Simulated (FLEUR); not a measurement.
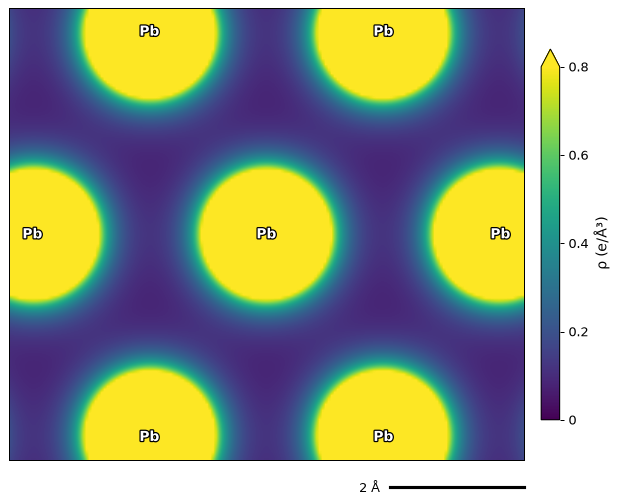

Pb. Total electron density on the (111) plane of the conventional cell.

Space group Fm-3m.

Method: FLEUR MaX-R8.1 (later development tree), FLEUR Kohn-Sham DFT of a periodic cell, PW91, all-electron.

The calculation treats all electrons.

Describe what can be read from this map.

Answer. The plane passes through Pb nuclei. Pb–Pb (3.50 Å): the density is about 0.12 e/Å³ at the midpoint. Between the atoms the lowest density in this plane is 0.09 e/Å³.

Timing: the PW91 band structure behind this took 16 s of wall time on one thread of Arm Neoverse V1. The command was `inpgen -f crystal.txt -profile fastHighL; fleur_MPI; fleur_MPI (bands)`. The host was shared, so the time is rough.
